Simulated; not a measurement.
**Two runs on Cu$_{3}$Sn**

System: Cu$_{3}$Sn (4 atoms in the cell).
Method of the first run: DFT PBEsol, scalar-relativistic, plane waves, PAW, PAW set soft_1, no spin polarisation.

The structure derives from a Materials Project entry. Text and figures count atoms from 1; the logs count them from 0 in places.

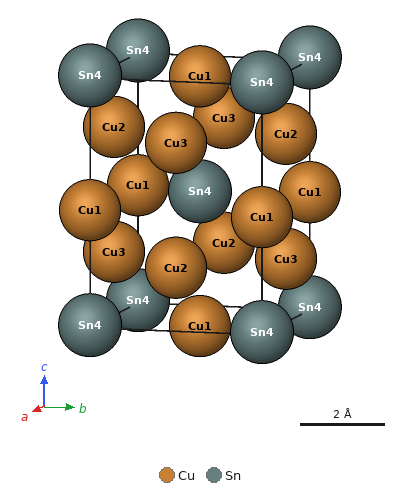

The input geometry (spheres-only view of the cell 2 times as large as that of the calculation, set on its symmetry axes, seen slightly off an axis; atoms are numbered from 1 in the order of the input). An atom can appear more than once, as a periodic image.

## Input file, the first run
```yaml
crystal:
  lattice:
    - [0.0, 3.0259643603, 3.0259643603]
    - [3.0259643603, 0.0, 3.0259643603]
    - [3.0259643603, 3.0259643603, 0.0]
  atoms:
    - { symbol: Cu, position: [0.5289990197, 0.4710009803, 0.4710009803] }
    - { symbol: Cu, position: [0.7454111738, 0.7545888262, 0.7545888262] }
    - { symbol: Cu, position: [0.2454111738, 0.2545888262, 0.2545888262] }
    - { symbol: Sn, position: [-0.0106104675, 0.0106104675, 0.0106104675] }
basis:
  ecutwfc: 520.0
kpoints:
  mp_grid: { grid: [12, 12, 12] }
hamiltonian:
  xc: pbesol
  pseudopotentials: { kind: paw, paw: { folder: soft_1 } }
scf:
  occupations: { method: gaussian, width: 0.15 }
output:
  forces: true
  stress: true
  eigenvalues: true
```

Launched with:
```bash
dft run input.yaml --threads 2 --pin off --max-ram 4096MiB --backend cpu --events-out ev --progress --plain --runs-dir out
```

Hardware: 2 threads of Arm Neoverse N1, 98 GiB of memory available, shared host.

## Output, shortened to warnings, some set-up lines, iterations and results (the first run)
```
Warning: [file] the record states the generating functional pbe (its physics header spells it `PBE`), which answers neither for hamiltonian.xc's functional nor for the pbesol family's — results may be inconsistent (PPs are generated against a specific XC)
Warning: [file] the record states the generating functional pbe (its physics header spells it `PBE`), which answers neither for hamiltonian.xc's functional nor for the pbesol family's — results may be inconsistent (PPs are generated against a specific XC)
Basis set: ecut = 520 eV, 1459 PW (Γ), exchange–correlation on 64×64×64 points (8 copies of the dense FFT grid, shifted against one another)
Symmetry: 8 space group operations
k-points: 163 of 1728 (time reversal used)
Initial density: superposition of atomic densities (chi_scale 0.1, normalization cell, long waves kept (reshape's long-wave potential 0.00 eV rms))
[...]
SCF iter   1: F=—  HF=-25719.022675 eV  |F-HF|=—  |Δ(HF+E_count)|=         —  Δρ=2.31e-1  dr2=1.88e1  ethr=3.10e-3  ⟨swp⟩=6.5  Hψ=25814  notcnv=0  defer=20
SCF iter   2: F=—  HF=-25716.524244 eV  |F-HF|=—  |Δ(HF+E_count)|=    2.50e0  Δρ=6.33e-2  dr2=1.91e0  ethr=3.10e-3  ⟨swp⟩=2.0  Hψ=14496  notcnv=0  defer=337
SCF iter   3: F=—  HF=-25716.047718 eV  |F-HF|=—  |Δ(HF+E_count)|=   4.77e-1  Δρ=4.13e-2  dr2=8.50e-1  ethr=2.69e-3  ⟨swp⟩=2.0  Hψ=9116  notcnv=0  defer=332
SCF iter   4: F=—  HF=-25715.891154 eV  |F-HF|=—  |Δ(HF+E_count)|=   1.57e-1  Δρ=8.32e-3  dr2=3.87e-2  ethr=1.20e-3  ⟨swp⟩=2.0  Hψ=9902  notcnv=0  defer=332
SCF iter   5: F=—  HF=-25715.919960 eV  |F-HF|=—  |Δ(HF+E_count)|=   2.88e-2  Δρ=2.80e-3  dr2=2.62e-3  ethr=5.45e-5  ⟨swp⟩=2.0  Hψ=11847  notcnv=0  defer=328
SCF iter   6: F=—  HF=-25715.920699 eV  |F-HF|=—  |Δ(HF+E_count)|=   7.38e-4  Δρ=1.42e-3  dr2=5.91e-4  ethr=3.69e-6  ⟨swp⟩=2.0  Hψ=12457  notcnv=0  defer=328
SCF iter   7: F=—  HF=-25715.920624 eV  |F-HF|=—  |Δ(HF+E_count)|=   7.49e-5  Δρ=3.46e-4  dr2=6.62e-5  ethr=8.32e-7  ⟨swp⟩=2.0  Hψ=12130  notcnv=0  defer=328
SCF iter   8: F=—  HF=-25715.920640 eV  |F-HF|=—  |Δ(HF+E_count)|=   1.59e-5  Δρ=1.04e-4  dr2=9.89e-6  ethr=9.33e-8  ⟨swp⟩=2.1  Hψ=9593  notcnv=0  defer=328
SCF iter   9: F=—  HF=-25715.920638 eV  |F-HF|=—  |Δ(HF+E_count)|=   2.10e-6  Δρ=2.93e-5  dr2=5.48e-7  ethr=1.39e-8  ⟨swp⟩=2.0  Hψ=10470  notcnv=0  defer=328
SCF iter  10: F=—  HF=-25715.920637 eV  |F-HF|=—  |Δ(HF+E_count)|=   2.69e-7  Δρ=7.08e-6  dr2=2.01e-8  ethr=1.41e-10  ⟨swp⟩=10.3  Hψ=34757  notcnv=0
SCF iter  11: F=-25715.920637 eV  HF=-25715.920637 eV  |F-HF|=1.38e-8  |Δ(HF+E_count)|=   8.19e-9  Δρ=3.79e-6  dr2=6.81e-9  ethr=2.83e-11  ⟨swp⟩=4.0  Hψ=20428  notcnv=0
SCF 1 converged in 11 iterations: F = -25715.920637 eV  dr2 = 6.81e-9
SCF converged after 11 iterations
Free energy (F): -25715.920637 eV
Harris-Foulkes:  -25715.920637 eV  (|F-HF|=1.38e-8)
Internal energy: -25715.909985 eV  (E = F + TS)
E sigma→0 (E₀):  -25715.915311 eV
Entropy (-TS):   -0.010653 eV (-2.663 meV/atom)
Fermi energy:    16.546225 eV
--- Per-component energies (eV) ---
  E_band       = -1132.320131
  E_kinetic    = 956.211399
  E_local      = -15112.096473  (includes V_loc(G=0)·N_el)
  E_nonlocal   = 2831.606009
  E_hartree    = 6548.268185
  E_xc         = -331.456177
  E_vxc        = -348.559258  (∫ρ·V_xc dr)
  E_paw        = -9639.484271  (= ΣΔE_a)
  E_vpaw       = -2556.022173  (= ΣTr[D̂ρ^β])
  E_aug_tail   = 0.001133  (compensation charges beyond the density's cutoff)
  E_ewald      = -10969.863238
  E_core_change = 0.903448  (= ΣΔE_core)
  E_smearing   = -0.010653  (= −TS)
  E_closure    = 0.000000  (closes the sum)
  Σ components = -25715.920637   (vs F -25715.920637, Δ=0.00e0)
--- Forces (eV/Å), atoms counted from 1 ---
  atom   1  Cu     0.70688877     0.00000000     0.00000000
  atom   2  Cu    -0.10026486    -0.00000000    -0.00000000
  atom   3  Cu    -0.10026486    -0.00000000     0.00000000
  atom   4  Sn    -0.50636231     0.00000000     0.00000000
  max |Σ_I F_I| component: 3.25e-6 eV/Å
--- Stress (GPa, compression-positive) ---
        1.439015      -0.000000       0.000000
       -0.000000       1.192127      -0.000000
        0.000000      -0.000000       1.192127
  P = ⅓ Tr σ = 1.2744 GPa (12.744 kbar)
```

For the second run the input was changed thus:
```diff
-    - [3.0259643603, 0.0, 3.0259643603]
-    - [3.0259643603, 3.0259643603, 0.0]
+    - [2.9200556077, 0.0, 3.0259643603]
+    - [2.9200556077, 3.0259643603, 0.0]
```

Predict how the results change.

With the same functional and potentials, the second run lies 12.6 meV per atom higher. The pressure goes from 1.27 to 6.57 GPa. The largest force goes from 0.707 to 0.914 eV/Å. The volume per atom goes from 13.85 to 13.37 Å³. The number of SCF iterations is the same. The plane waves at Γ go from 1459 to 1435.

## Output, shortened to warnings, some set-up lines, iterations and results (the second run)
```
Warning: [file] the record states the generating functional pbe (its physics header spells it `PBE`), which answers neither for hamiltonian.xc's functional nor for the pbesol family's — results may be inconsistent (PPs are generated against a specific XC)
Warning: [file] the record states the generating functional pbe (its physics header spells it `PBE`), which answers neither for hamiltonian.xc's functional nor for the pbesol family's — results may be inconsistent (PPs are generated against a specific XC)
Basis set: ecut = 520 eV, 1435 PW (Γ), exchange–correlation on 64×64×64 points (8 copies of the dense FFT grid, shifted against one another)
Symmetry: 8 space group operations
k-points: 163 of 1728 (time reversal used)
Initial density: superposition of atomic densities (chi_scale 0.1, normalization cell, long waves kept (reshape's long-wave potential 0.00 eV rms))
[...]
SCF iter   1: F=—  HF=-25719.047248 eV  |F-HF|=—  |Δ(HF+E_count)|=         —  Δρ=2.36e-1  dr2=1.88e1  ethr=3.10e-3  ⟨swp⟩=6.6  Hψ=25738  notcnv=0  defer=18
SCF iter   2: F=—  HF=-25716.489595 eV  |F-HF|=—  |Δ(HF+E_count)|=    2.56e0  Δρ=6.39e-2  dr2=1.87e0  ethr=3.10e-3  ⟨swp⟩=2.0  Hψ=14495  notcnv=0  defer=338
SCF iter   3: F=—  HF=-25715.999877 eV  |F-HF|=—  |Δ(HF+E_count)|=   4.90e-1  Δρ=4.25e-2  dr2=8.57e-1  ethr=2.63e-3  ⟨swp⟩=2.0  Hψ=9131  notcnv=0  defer=336
SCF iter   4: F=—  HF=-25715.838753 eV  |F-HF|=—  |Δ(HF+E_count)|=   1.61e-1  Δρ=8.58e-3  dr2=3.75e-2  ethr=1.21e-3  ⟨swp⟩=2.0  Hψ=9894  notcnv=0  defer=336
SCF iter   5: F=—  HF=-25715.869413 eV  |F-HF|=—  |Δ(HF+E_count)|=   3.07e-2  Δρ=2.66e-3  dr2=2.24e-3  ethr=5.28e-5  ⟨swp⟩=2.0  Hψ=11890  notcnv=0  defer=332
SCF iter   6: F=—  HF=-25715.870359 eV  |F-HF|=—  |Δ(HF+E_count)|=   9.46e-4  Δρ=1.42e-3  dr2=5.77e-4  ethr=3.15e-6  ⟨swp⟩=2.0  Hψ=12457  notcnv=0  defer=332
SCF iter   7: F=—  HF=-25715.870270 eV  |F-HF|=—  |Δ(HF+E_count)|=   8.90e-5  Δρ=3.58e-4  dr2=6.85e-5  ethr=8.13e-7  ⟨swp⟩=2.0  Hψ=12127  notcnv=0  defer=332
SCF iter   8: F=—  HF=-25715.870288 eV  |F-HF|=—  |Δ(HF+E_count)|=   1.73e-5  Δρ=1.04e-4  dr2=9.47e-6  ethr=9.64e-8  ⟨swp⟩=2.1  Hψ=9578  notcnv=0  defer=332
SCF iter   9: F=—  HF=-25715.870286 eV  |F-HF|=—  |Δ(HF+E_count)|=   1.34e-6  Δρ=2.88e-5  dr2=5.10e-7  ethr=1.33e-8  ⟨swp⟩=2.1  Hψ=10186  notcnv=0  defer=332
SCF iter  10: F=—  HF=-25715.870286 eV  |F-HF|=—  |Δ(HF+E_count)|=   2.71e-7  Δρ=7.41e-6  dr2=1.99e-8  ethr=1.41e-10  ⟨swp⟩=10.2  Hψ=35515  notcnv=0
SCF iter  11: F=-25715.870286 eV  HF=-25715.870286 eV  |F-HF|=1.33e-8  |Δ(HF+E_count)|=   1.04e-8  Δρ=3.72e-6  dr2=5.96e-9  ethr=2.80e-11  ⟨swp⟩=4.0  Hψ=21006  notcnv=0
SCF 1 converged in 11 iterations: F = -25715.870286 eV  dr2 = 5.96e-9
SCF converged after 11 iterations
Free energy (F): -25715.870286 eV
Harris-Foulkes:  -25715.870286 eV  (|F-HF|=1.33e-8)
Internal energy: -25715.859521 eV  (E = F + TS)
E sigma→0 (E₀):  -25715.864903 eV
Entropy (-TS):   -0.010765 eV (-2.691 meV/atom)
Fermi energy:    17.317673 eV
--- Per-component energies (eV) ---
  E_band       = -1086.603628
  E_kinetic    = 959.156167
  E_local      = -14895.163554  (includes V_loc(G=0)·N_el)
  E_nonlocal   = 2830.469750
  E_hartree    = 6462.045058
  E_xc         = -332.865633
  E_vxc        = -350.428055  (∫ρ·V_xc dr)
  E_paw        = -9638.789217  (= ΣΔE_a)
  E_vpaw       = -2554.731814  (= ΣTr[D̂ρ^β])
  E_aug_tail   = 0.001157  (compensation charges beyond the density's cutoff)
  E_ewald      = -11101.616695
  E_core_change = 0.903448  (= ΣΔE_core)
  E_smearing   = -0.010765  (= −TS)
  E_closure    = -0.000000  (closes the sum)
  Σ components = -25715.870286   (vs F -25715.870286, Δ=0.00e0)
--- Forces (eV/Å), atoms counted from 1 ---
  atom   1  Cu     0.91367879     0.00000000     0.00000000
  atom   2  Cu    -0.11614997    -0.00000000    -0.00000000
  atom   3  Cu    -0.11614997    -0.00000000     0.00000000
  atom   4  Sn    -0.68138082     0.00000000    -0.00000000
  max |Σ_I F_I| component: 1.96e-6 eV/Å
--- Stress (GPa, compression-positive) ---
        7.032624      -0.000000       0.000000
       -0.000000       6.345187       0.000000
        0.000000       0.000000       6.345187
  P = ⅓ Tr σ = 6.5743 GPa (65.743 kbar)
```

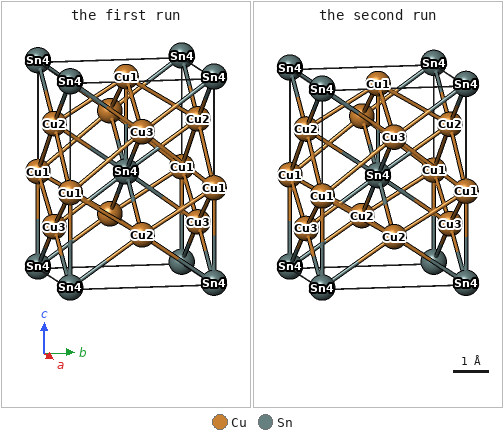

The two input geometries at one scale (ball-and-stick view of the cell 2 times as large as that of the calculation, set on its symmetry axes, seen slightly off an axis). No atom moves by more than 0.005 Å relative to the cell. Cell: a = b stay at 4.279 Å, c 6.052 → 5.840 Å (−3.5 %). Volume −3.5 %. Among the contacts that change: Cu1–Sn4 2.786 → 2.689 Å, Cu1–Cu2 2.743 → 2.706 Å, Cu2–Sn4 2.642 → 2.610 Å.

## The two runs side by side

| quantity | the first run | the second run |
| --- | --- | --- |
| outcome | converged | converged |
| free energy per atom (eV) | −6428.9802 | −6428.9676 |
| energy per atom, smearing taken to zero (eV) | −6428.9788 | −6428.9662 |
| gap on the mesh (eV) | 0.00 | 0.00 |
| pressure (GPa) | 1.27 | 6.57 |
| volume per atom (Å³) | 13.85 | 13.37 |
| largest force (eV/Å) | 0.707 | 0.914 |
| SCF iterations | 11 | 11 |
| irreducible k-points | 163 | 163 |
| plane waves at Γ | 1459 | 1435 |
| wall time (shared host) | 65 s | 63 s |

For both runs: Warnings: the PAW datasets were made with another functional. For the second run: The cell is under a pressure of 6.6 GPa at this level, so it is not at its equilibrium volume.
